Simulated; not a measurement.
# AlBH+ (triplet): one geometry, many settings

What do other methods and options give for AlBH+ (triplet) at this geometry, and how long do they take?

Computed with an electronic-structure code, Gaussian basis. Level: the settings change from run to run.

21 further runs of the same task are left out: 4 for a known fault of the program, 6 that didn't finish, 11 set aside as unsound or not needed. Runs told in other sessions of the task aren't counted.

## (1) The system

The geometry is a PBE0/def2-TZVP stationary point (not a proven minimum) of the parent state, kept for this charge and spin.

3 atoms, charge 1, spin multiplicity 3.

Atoms are counted from 1 here; the program's logs count them from 0.

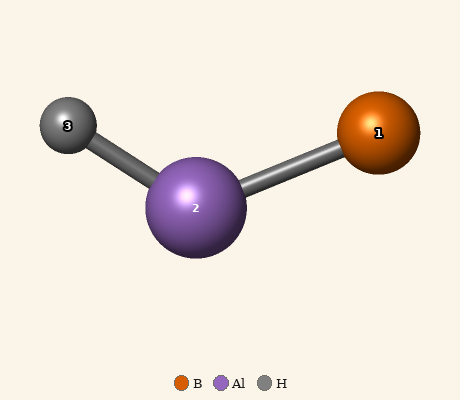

The structure; boron orange, aluminium purple, hydrogen grey; atoms are numbered from 1 in the order of the file.

## (2) HF (ROHF)/cc-pVDZ

Input file in.yaml:

```yaml
crystal:
  periodic: [false, false, false]
  atoms:
    - {symbol: B, position_ang: [0.000000, -0.138799, 1.515922]}
    - {symbol: Al, position_ang: [0.000000, 0.096806, -0.547327]}
    - {symbol: H, position_ang: [0.000000, -1.102664, -1.608146]}
basis:
  gaussian: {orbitals: cc-pVDZ}
total_charge: 1
magnetization: {spin_polarized: false, initial_magnetization: 2}
hamiltonian: {xc: hf}
scf: {lower_state_search: full}
output: {orbitals: {seedname: orbitals}}
```

On the command line:

```
> dft run in.yaml --threads 1 --pin off --events-out ev --progress --plain --max-ram 2393MiB
```

Standard output:

```text
Functional definition: HF
  name "HF"
  cite "Fock, Z. Phys. 61, 126 (1930) doi:10.1007/BF01340294"
  parent pbe
  exchange = exact_x
  correlation = 0
357 factors; integrals over basis functions are off by at most 1.1e-3 eV
mean field evaluation 1: about -7257.4830 eV, gradient 6.2e0 eV
mean field evaluation 2: about -7257.5294 eV, gradient 6.2e0 eV
mean field evaluation 4: about -7258.4227 eV, gradient 1.7e0 eV
mean field evaluation 8: about -7258.6246 eV, gradient 5.7e-1 eV
mean field evaluation 16: about -7258.6347 eV, gradient 2.1e-1 eV
mean field evaluation 32: about -7258.6647 eV, gradient 3.4e-3 eV
mean field evaluation 64: about -7258.5916 eV, gradient 1.4e0 eV
mean field evaluation 96: about -7258.1166 eV, gradient 3.7e0 eV
mean field evaluation 128: about -7258.5670 eV, gradient 1.4e0 eV
mean field evaluation 160: about -7258.3562 eV, gradient 1.7e0 eV
mean field evaluation 192: about -7227.3506 eV, gradient 8.2e1 eV
mean field evaluation 224: about -7258.5404 eV, gradient 1.5e0 eV
mean field evaluation 256: about -7258.6647 eV, gradient 6.8e-6 eV
mean field evaluation 288: about -7258.6645 eV, gradient 5.9e-2 eV
mean field -7258.66471955 eV, -266.7510083438 hartree, gradient 2.6e-6 eV, S^2 2.000000; 7 other end points of the search recorded, 0 dependent functions left out
reference -7258.66471955 eV, -266.7510083438 hartree; 10, 8 occupied and 27, 29 virtual orbitals, 357 factors
Total energy: -7258.66471955 eV, -266.7510083438 hartree
```

It took 0.75 s on 1 thread of Arm Neoverse V1, shared host.

## (3) MRCISD+Q(relaxed)(4,3)/STO-3G

Changes to in.yaml since step 2:

```diff
@@ -7,7 +7,6 @@
 basis:
-  gaussian: {orbitals: cc-pVDZ}
+  gaussian: {orbitals: STO-3G}
 total_charge: 1
 magnetization: {spin_polarized: false, initial_magnetization: 2}
-hamiltonian: {xc: hf}
+correlation: {method: fic_mrcisd_q_relaxed, electrons: outside_noble_gas, active_space: {window: {electrons: 4, orbitals: 3}}}
 scf: {lower_state_search: full}
-output: {orbitals: {seedname: orbitals}}
```

The command is unchanged.

Standard output (excerpt; [...] marks lines left out):

```text
Functional definition: HF
  name "HF"
  cite "Fock, Z. Phys. 61, 126 (1930) doi:10.1007/BF01340294"
  parent pbe
[...]
166 factors; integrals over basis functions are off by at most 1.6e-4 eV
[...]
mean field -7172.76260325 eV, -263.5941637964 hartree, gradient 9.6e-7 eV, S^2 2.000000; 12 other end points of the search recorded, 0 dependent functions left out
reference -7172.76260325 eV, -263.5941637964 hartree; 10, 8 occupied and 5, 7 virtual orbitals, 166 factors
state -7172.76260325 eV, -263.5941637964 hartree
contracted CI cycle   1: correlation 0.00000000 eV, 0.0000000000 hartree, residual 6.62e0 eV
contracted CI cycle   2: correlation -1.51411310 eV, -0.0556426302 hartree, residual 1.57e0 eV
contracted CI cycle   3: correlation -1.64195184 eV, -0.0603406173 hartree, residual 7.57e-1 eV
contracted CI cycle   4: correlation -1.66516711 eV, -0.0611937627 hartree, residual 3.75e-1 eV
contracted CI cycle   5: correlation -1.67089290 eV, -0.0614041816 hartree, residual 1.48e-1 eV
contracted CI cycle   6: correlation -1.67185080 eV, -0.0614393835 hartree, residual 6.05e-2 eV
contracted CI cycle   7: correlation -1.67200837 eV, -0.0614451742 hartree, residual 2.87e-2 eV
contracted CI cycle   8: correlation -1.67204506 eV, -0.0614465228 hartree, residual 1.52e-2 eV
contracted CI cycle   9: correlation -1.67205405 eV, -0.0614468529 hartree, residual 7.05e-3 eV
contracted CI cycle  10: correlation -1.67205650 eV, -0.0614469431 hartree, residual 3.17e-3 eV
contracted CI cycle  11: correlation -1.67205694 eV, -0.0614469593 hartree, residual 1.52e-3 eV
contracted CI cycle  12: correlation -1.67205704 eV, -0.0614469628 hartree, residual 7.07e-4 eV
state -7172.76260325 eV, -263.5941637964 hartree; corrected -7174.58170813 eV, -263.6610146676 hartree
WARN: 1 active orbitals are nearly empty or full. The corrections depend on them more than the energy does, and are more stable in an active space without them
Total energy: -7174.58170813 eV, -263.6610146676 hartree
```

Wall time 0.54 s (1 thread of Arm Neoverse V1, shared host).

From the report: 4 determinants; active occupations 2.00, 1.00, 1.00. The report marks this result as in doubt.

## (4) CISD/def2-SVP

Input file in.yaml:

```yaml
crystal:
  periodic: [false, false, false]
  atoms:
    - {symbol: B, position_ang: [0.000000, -0.138799, 1.515922]}
    - {symbol: Al, position_ang: [0.000000, 0.096806, -0.547327]}
    - {symbol: H, position_ang: [0.000000, -1.102664, -1.608146]}
basis:
  gaussian: {orbitals: def2-SVP}
total_charge: 1
magnetization: {spin_polarized: false, initial_magnetization: 2}
correlation: {active_space: {ras: {orbitals: [2, 2, 27], electrons: 6, max_holes: 2, max_particles: 2}, fixed_orbitals: true}}
scf: {lower_state_search: off}
output: {forces: true}
```

The command is unchanged.

Standard output (excerpt; [...] marks lines left out):

```text
Functional definition: HF
  name "HF"
  cite "Fock, Z. Phys. 61, 126 (1930) doi:10.1007/BF01340294"
  parent pbe
[...]
355 factors; integrals over basis functions are off by at most 1.1e-3 eV
[...]
mean field -7255.81664791 eV, -266.6463436415 hartree, gradient 4.3e-9 eV, S^2 2.000000; 1 other end points of the search recorded, 0 dependent functions left out
reference -7255.81664791 eV, -266.6463436415 hartree; 10, 8 occupied and 27, 29 virtual orbitals, 355 factors
state -7258.58157312 eV, -266.7479527688 hartree
[...]
Total energy: -7258.58157312 eV, -266.7479527688 hartree
Atom 0 at     0.000000    -0.138799     1.515922 Å, force     0.000000     0.313116     0.546117 eV/Å
Atom 1 at     0.000000     0.096806    -0.547327 Å, force    -0.000000    -1.065730    -0.565858 eV/Å
Atom 2 at     0.000000    -1.102664    -1.608146 Å, force    -0.000000     0.752614     0.019741 eV/Å
Dipole moment:     0.000000     0.189849     0.010517 e Å
Checks for a lower state left out: starts, cluster_reference, orbital_swaps, neighbouring_geometries, increment
```

Wall time 0.96 s (1 thread of Arm Neoverse V1, shared host).

From the report: 16,279 determinants.

## (5) CCSD(T)/aug-cc-pVDZ

Input file in.yaml:

```yaml
crystal:
  periodic: [false, false, false]
  atoms:
    - {symbol: B, position_ang: [0.000000, -0.138799, 1.515922]}
    - {symbol: Al, position_ang: [0.000000, 0.096806, -0.547327]}
    - {symbol: H, position_ang: [0.000000, -1.102664, -1.608146]}
basis:
  gaussian: {orbitals: aug-cc-pVDZ, fitting: {mean_field: def2-universal-jkfit}}
total_charge: 1
magnetization: {spin_polarized: false, initial_magnetization: 2}
hamiltonian: {xc: {name: PBE}}
correlation: {method: ccsd_t, electrons: outside_noble_gas, diis_vectors: 2}
scf: {lower_state_search: off}
```

Launched as before.

Standard output (excerpt; [...] marks lines left out):

```text
Functional definition: PBE
  name "PBE"
  cite "Perdew, Burke & Ernzerhof, Phys. Rev. Lett. 77, 3865 (1996) doi:10.1103/PhysRevLett.77.3865"
  parent pbe
[...]
221 factors; integrals over basis functions are off by at most 4.0e-1 eV
[...]
mean field -7270.95714513 eV, -267.2027466517 hartree, gradient 2.6e-6 eV, S^2 2.000000; 0 other end points of the search recorded, 0 dependent functions left out
6 core orbitals not correlated: weight in the atoms' cores, before any rotation towards them, 1.000 or more for the frozen orbitals, at most 0.000 for the correlated occupied ones
reference -7258.29371278 eV, -266.7373740963 hartree; 4, 2 occupied and 49, 51 virtual orbitals, 221 factors
second order -2.32715821 eV of doubles, -0.26108193 eV of singles
cycle   1  -3.05844561 eV  change   -4.7e-1 eV  update   6.4e-2
[...]
cycle  17  -3.29086820 eV  change    7.3e-7 eV  update   5.2e-6
perturbative correction -0.09816167 eV, -0.0036073748 hartree
Total energy: -7261.68274265 eV, -266.8619186470 hartree
Checks for a lower state left out: stability, starts, cluster_reference, orbital_swaps, neighbouring_geometries, increment
```

Wall time 1.5 s (1 thread of Arm Neoverse V1, shared host).

From the report: correlation -3.3890 eV; T1 0.035; largest double amplitude 0.06. The orbitals are Kohn-Sham ones, so correlation energy and T1 don't compare with those on Hartree-Fock orbitals.

## (6) NEVPT4(SD)(4,6)/STO-3G

Input file in.yaml:

```yaml
crystal:
  periodic: [false, false, false]
  atoms:
    - {symbol: B, position_ang: [0.000000, -0.138799, 1.515922]}
    - {symbol: Al, position_ang: [0.000000, 0.096806, -0.547327]}
    - {symbol: H, position_ang: [0.000000, -1.102664, -1.608146]}
basis:
  gaussian: {orbitals: STO-3G}
total_charge: 1
magnetization: {spin_polarized: false, initial_magnetization: 2}
correlation: {method: fic_nevpt4_sd, electrons: valence, active_space: {window: {electrons: 4, orbitals: 6}, states: [{multiplicity: 3, weights: [0.5, 1]}, {multiplicity: 5, weights: [1]}]}}
```

Launched as before.

Standard output (excerpt; [...] marks lines left out):

```text
Functional definition: HF
  name "HF"
  cite "Fock, Z. Phys. 61, 126 (1930) doi:10.1007/BF01340294"
  parent pbe
[...]
242 factors; integrals over basis functions are off by at most 2.5e-8 eV
[...]
mean field -7172.76267030 eV, -263.5941662602 hartree, gradient 1.0e-6 eV, S^2 2.000000; 7 other end points of the search recorded, 0 dependent functions left out
reference -7172.76267030 eV, -263.5941662602 hartree; 10, 8 occupied and 5, 7 virtual orbitals, 242 factors
state -7173.76910319 eV, -263.6311519869 hartree
state -7173.49950103 eV, -263.6212442902 hartree
state -7173.76910319 eV, -263.6311519869 hartree; corrected -7174.57778604 eV, -263.6608705333 hartree
state -7173.49950103 eV, -263.6212442902 hartree; corrected -7174.46420554 eV, -263.6566965272 hartree
state -7169.03519825 eV, -263.4571841892 hartree
state -7169.03519825 eV, -263.4571841892 hartree; corrected -7170.16119159 eV, -263.4985636810 hartree
Total energy: -7172.76571606 eV, -263.5942781899 hartree
```

It took 1.3 s on 1 thread of Arm Neoverse V1, shared host.

From the report: 125 determinants; active occupations (of the averaged states) 1.56, 0.99, 0.81, 0.60, 0.04, 0.01.

## (7) HF (UHF)/6-31++G**

Input file in.yaml:

```yaml
crystal:
  periodic: [false, false, false]
  atoms:
    - {symbol: B, position_ang: [0.000000, -0.138799, 1.515922]}
    - {symbol: Al, position_ang: [0.000000, 0.096806, -0.547327]}
    - {symbol: H, position_ang: [0.000000, -1.102664, -1.608146]}
basis:
  gaussian: {orbitals: "6-31++G**"}
total_charge: 1
magnetization: {spin_polarized: true, initial_magnetization: 2}
hamiltonian: {xc: hf}
output: {forces: true, orbitals: {seedname: orbitals}}
```

Same command.

Standard output (excerpt; [...] marks lines left out):

```text
Functional definition: HF
  name "HF"
  cite "Fock, Z. Phys. 61, 126 (1930) doi:10.1007/BF01340294"
  parent pbe
[...]
401 factors; integrals over basis functions are off by at most 1.4e-3 eV
[...]
mean field -7258.39702899 eV, -266.7411708970 hartree, gradient 2.7e-6 eV, S^2 2.036064; 3 other end points of the search recorded, 0 dependent functions left out
[...]
reference -7258.39702899 eV, -266.7411708970 hartree; 10, 8 occupied and 38, 40 virtual orbitals, 401 factors
Total energy: -7258.39702899 eV, -266.7411708970 hartree
Atom 0 at     0.000000    -0.138799     1.515922 Å, force    -0.000000     0.302652     0.647888 eV/Å
Atom 1 at     0.000000     0.096806    -0.547327 Å, force    -0.000000    -1.149330    -0.748832 eV/Å
Atom 2 at     0.000000    -1.102664    -1.608146 Å, force    -0.000000     0.846677     0.100944 eV/Å
Dipole moment:    -0.000000     0.189742     0.078904 e Å
```

Run time: 0.9 s. Hardware: 1 thread of Arm Neoverse V1, shared host.

From the report: ⟨S²⟩ of the determinant 2.036 (pure triplet: 2.00).

## (8) CASSCF(2,7)/6-31G

Input file in.yaml:

```yaml
crystal:
  periodic: [false, false, false]
  atoms:
    - {symbol: B, position_ang: [0.000000, -0.138799, 1.515922]}
    - {symbol: Al, position_ang: [0.000000, 0.096806, -0.547327]}
    - {symbol: H, position_ang: [0.000000, -1.102664, -1.608146]}
basis:
  gaussian: {orbitals: 6-31G}
total_charge: 1
magnetization: {spin_polarized: false, initial_magnetization: 2}
correlation: {active_space: {window: {electrons: 2, orbitals: 7}, states: [{multiplicity: 3, weights: [0.5, 0.5, 1, 0.5]}], root: 1}}
output: {forces: true}
```

Launched as before.

Standard output (excerpt; [...] marks lines left out):

```text
Functional definition: HF
  name "HF"
  cite "Fock, Z. Phys. 61, 126 (1930) doi:10.1007/BF01340294"
  parent pbe
[...]
510 factors; integrals over basis functions are off by at most 1.5e-7 eV
[...]
mean field -7257.66592680 eV, -266.7143033871 hartree, gradient 3.0e-6 eV, S^2 2.000000; 11 other end points of the search recorded, 0 dependent functions left out
reference -7257.66592680 eV, -266.7143033871 hartree; 10, 8 occupied and 14, 16 virtual orbitals, 510 factors
state -7257.70374954 eV, -266.7156933475 hartree
state -7257.59640722 eV, -266.7117485898 hartree
state -7255.83544880 eV, -266.6470345615 hartree
state -7255.63657831 eV, -266.6397262057 hartree
[...]
Total energy: -7257.59640722 eV, -266.7117485898 hartree
Atom 0 at     0.000000    -0.138799     1.515922 Å, force     0.000000     0.566214     0.111114 eV/Å
Atom 1 at     0.000000     0.096806    -0.547327 Å, force    -0.000000    -1.367548     0.175969 eV/Å
Atom 2 at     0.000000    -1.102664    -1.608146 Å, force     0.000000     0.801334    -0.287083 eV/Å
Dipole moment:     0.000000     0.427679    -0.130619 e Å
```

It took 1.1 s on 1 thread of Arm Neoverse V1, shared host.

From the report: 49 determinants; active occupations (of the averaged states) 0.80, 0.41, 0.39, 0.39, 0.01, 0.00, 0.00.

## (9) CISD/6-31G

Changes to in.yaml since step 8:

```diff
@@ -10,3 +10,2 @@
 magnetization: {spin_polarized: false, initial_magnetization: 2}
-correlation: {active_space: {window: {electrons: 2, orbitals: 7}, states: [{multiplicity: 3, weights: [0.5, 0.5, 1, 0.5]}], root: 1}}
-output: {forces: true}
+correlation: {active_space: {ras: {orbitals: [8, 2, 14], electrons: 18, max_holes: 2, max_particles: 2}, fixed_orbitals: true}}
```

Same command.

Standard output (excerpt; [...] marks lines left out):

```text
Functional definition: HF
  name "HF"
  cite "Fock, Z. Phys. 61, 126 (1930) doi:10.1007/BF01340294"
  parent pbe
[...]
296 factors; integrals over basis functions are off by at most 1.5e-4 eV
[...]
mean field -7257.66586394 eV, -266.7143010771 hartree, gradient 2.8e-6 eV, S^2 2.000000; 11 other end points of the search recorded, 0 dependent functions left out
reference -7257.66586394 eV, -266.7143010771 hartree; 10, 8 occupied and 14, 16 virtual orbitals, 296 factors
state -7259.74820197 eV, -266.7908255885 hartree
Total energy: -7259.74820197 eV, -266.7908255885 hartree
```

Wall time 2 s (1 thread of Arm Neoverse V1, shared host).

From the report: 60,010 determinants.

## (10) NEVPT4(SD)(2,3)/6-31G

Input file in.yaml:

```yaml
crystal:
  periodic: [false, false, false]
  atoms:
    - {symbol: B, position_ang: [0.000000, -0.138799, 1.515922]}
    - {symbol: Al, position_ang: [0.000000, 0.096806, -0.547327]}
    - {symbol: H, position_ang: [0.000000, -1.102664, -1.608146]}
basis:
  gaussian: {orbitals: 6-31G, fitting: {mean_field: def2-universal-jkfit}}
total_charge: 1
magnetization: {spin_polarized: false, initial_magnetization: 2}
correlation: {method: fic_nevpt4_sd, electrons: valence, active_space: {window: {electrons: 2, orbitals: 3}, states: [{multiplicity: 3, weights: [0.5, 0.5, 1]}]}}
accuracy: high
```

The command is unchanged.

Standard output (excerpt; [...] marks lines left out):

```text
Functional definition: HF
  name "HF"
  cite "Fock, Z. Phys. 61, 126 (1930) doi:10.1007/BF01340294"
  parent pbe
[...]
221 factors; integrals over basis functions are off by at most 1.0e-1 eV
[...]
mean field -7257.66594994 eV, -266.7143042376 hartree, gradient 1.5e-8 eV, S^2 2.000000; 11 other end points of the search recorded, 0 dependent functions left out
reference -7257.66594994 eV, -266.7143042376 hartree; 10, 8 occupied and 14, 16 virtual orbitals, 221 factors
state -7257.55092255 eV, -266.7100770590 hartree
state -7257.46255201 eV, -266.7068295015 hartree
state -7255.37499908 eV, -266.6301133465 hartree
state -7257.55092255 eV, -266.7100770590 hartree; corrected -7259.61459600 eV, -266.7859156594 hartree
state -7257.46255201 eV, -266.7068295015 hartree; corrected -7259.55582527 eV, -266.7837558749 hartree
state -7255.37499908 eV, -266.6301133465 hartree; corrected -7257.76750751 eV, -266.7180364094 hartree
Total energy: -7258.67635907 eV, -266.7514360883 hartree
```

Wall time 0.66 s (1 thread of Arm Neoverse V1, shared host).

From the report: 5 determinants; active occupations (of the averaged states) 0.75, 0.75, 0.50.

## (11) The runs in one table

 † marks a result that the program doubts.

```tsv
level	correlated	functions	energy (eV)	time
HF (ROHF)/cc-pVDZ		37	-7258.6647	0.75 s
MRCISD+Q(relaxed)(4,3)/STO-3G †	outside noble gas	15	-7174.5817	0.54 s
CISD/def2-SVP	outside noble gas	37	-7258.5816	0.96 s
CCSD(T)/aug-cc-pVDZ (on PBE orbitals)	outside noble gas	59	-7261.6827	1.5 s
NEVPT4(SD)(4,6)/STO-3G (mean of several states)	valence	15	-7172.7657	1.3 s
HF (UHF)/6-31++G**		48	-7258.3970	0.9 s
CASSCF(2,7)/6-31G (excited root 1 of an average)		24	-7257.5964	1.1 s
CISD/6-31G	all	24	-7259.7482	2 s
NEVPT4(SD)(2,3)/6-31G (mean of several states)	valence	24	-7258.6764	0.66 s
```

## (12) Summary of results

| quantity | value |
| --- | --- |
| runs | 9 |
| quickest | MRCISD+Q(relaxed)(4,3)/STO-3G †, 0.54 s |
| slowest | CISD/6-31G, 2 s |

In words: Total energies in different bases, with other cores or another treatment of relativity can't be set against each other. CISD/6-31G took 4 times as long as MRCISD+Q(relaxed)(4,3)/STO-3G †; the jobs differ in more than the method.
